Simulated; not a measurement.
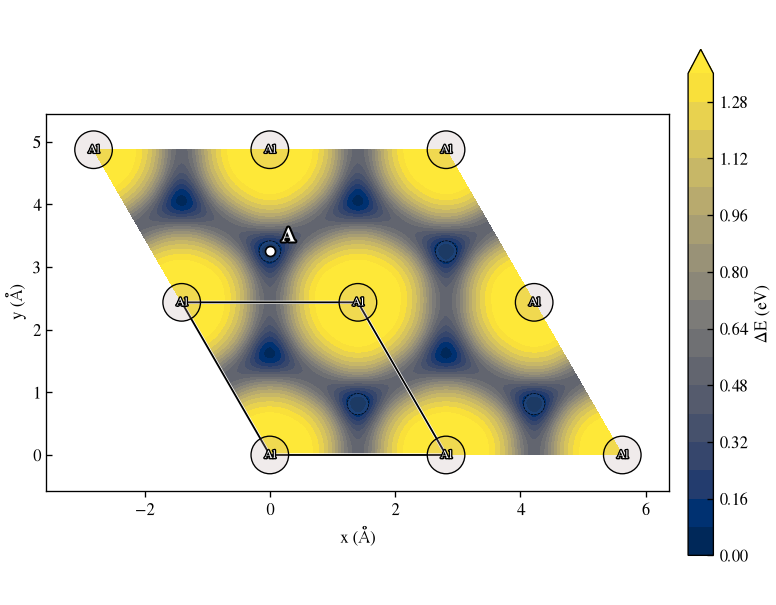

C on an Al(001) slab cut from the P6_3/mmc phase, its upper half relaxed before the scan (8 atoms of substrate and one adsorbate in a 1 × 1 cell). 
- C is moved over the surface cell; relaxed at each place: the height of the adsorbate's atoms; substrate rigid; the origin of the map has the adsorbate above Al8.
- Places are given modulo a cell vector. The map is drawn in real space over the plane of the surface.
- Grid: 6 × 6 points; 10 points were computed and 26 follow by symmetry.
- Energies are in eV, from the lowest grid point.
- With one adsorbate in each 1 × 1 cell, its nearest image is 2.8 Å away, so neighbouring adsorbates interact.
- Theory: DFT LDA, scalar-relativistic, plane waves, PAW. Settings: cutoff 420 eV, k-mesh 12×12×1, gaussian smearing 0.1 eV, no spin polarisation.

Drawn: filled contours, labelled circles for the atoms of the top layer and small ones for the second layer, the outline of one cell of the 2 × 2 shown, one colour for all values above the top of the scale, the point A. Between grid points the surface is interpolated.

> Find the lowest pass out of the well at A.

The easiest path leads from the well at a threefold hollow over a second-layer Al atom, (4/6, 2/6) of the cell vectors to the well at a threefold hollow, (2/6, 4/6) of the cell vectors, about 0.043 eV higher. Its highest point lies about 0.51 eV above the bottom of the first well on the interpolated surface, at a bridge site between two Al atoms, (3/6, 0/6) of the cell vectors. This is the barrier on the constrained surface; relaxing the other coordinates would change it.

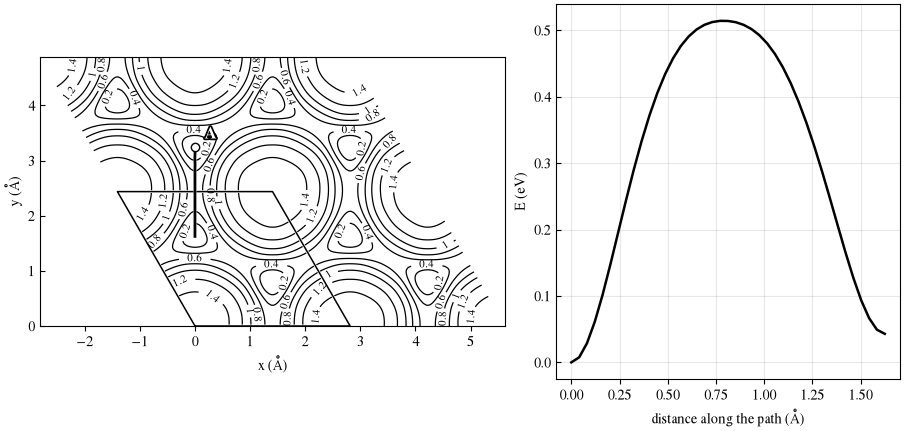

The picture shows contour lines labelled in eV (none above 1.4), a line along the lowest path, the outline of one cell of the 2 × 2 shown, the energy along the path at the right. Between grid points the surface is interpolated.

PAW datasets: the set soft_1.

Timing: the run behind this (9 atoms in its input) took 16 min (wall time) on one thread of Arm Neoverse V1. The command was `dft run input.yaml --threads 1 --pin off --max-ram 3072MiB --backend cpu --events-out ev --progress --plain --runs-dir out`. The host was shared with other jobs. The program was a development build.
